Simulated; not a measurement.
# Sb: crystal structure

Sb, orthorhombic, space group Cmcm (No. 63); a = 3.141 Å, b = 8.583 Å and c = 4.264 Å. This is the relaxed structure, by PBEsol.

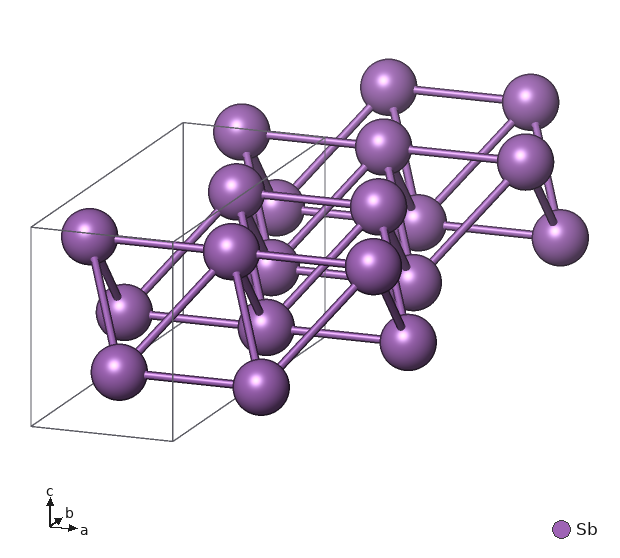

Thin lines mark the conventional cell.

Around each Sb lie eight Sb, four at 2.90–3.14 Å and four at 3.53 Å. Taken together, the bonds run through the whole crystal in three dimensions.

With 4 formula units in a cell of 115.0 Å³ the density is 7.04 g/cm³. This is not the usual form of Sb, which has the space group R3̄m.

The run (cell relaxation, PBEsol, Sb, 2 atoms, k-mesh 14×14×10, cutoff 420 eV) took 24 s on 4 threads of Arm Neoverse V1, shared host.
